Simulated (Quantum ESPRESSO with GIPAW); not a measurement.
# The crystal structure of YOF

YOF (space group R3̄m, No. 166), a = 3.772 Å and c = 18.802 Å. The picture shows the structure after relaxing cell and atoms with PBEsol in Quantum ESPRESSO with GIPAW.

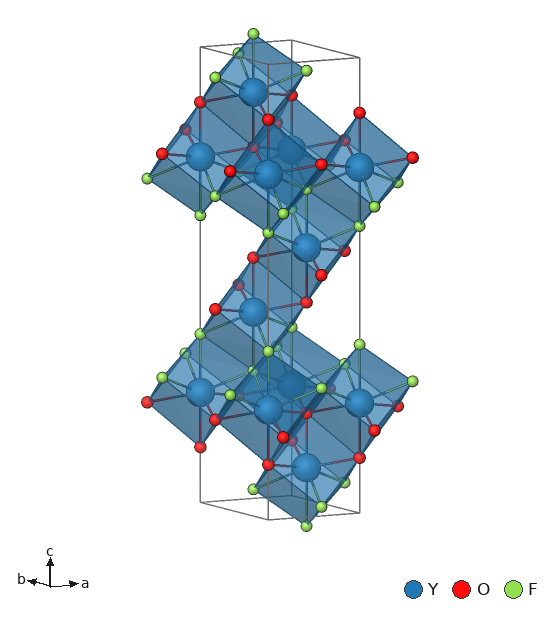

The Y atoms sit inside the shaded polyhedra. The frame is the conventional cell. Atoms beyond the cell are drawn where they complete the neighbours of those inside.

Each Y has four O and four F neighbours, four at 2.25 Å and four at 2.42 Å, at the corners of a distorted cube. Each O is bound to four Y. Each F is bound to four Y. The bonds link all atoms into one three-dimensional net.

With 6 formula units in a cell of 231.7 Å³ the density is 5.33 g/cm³.

Cost of the run (Quantum ESPRESSO's pw.x, cell relaxation, PBEsol, YOF, 6 atoms, k-mesh 5×5×5, cutoff 55 Ry): 5.7 min of wall time on 4 MPI ranks of Arm Neoverse V1, shared host.

[This study's Quantum ESPRESSO runs used a patched development version (8.0dev).]
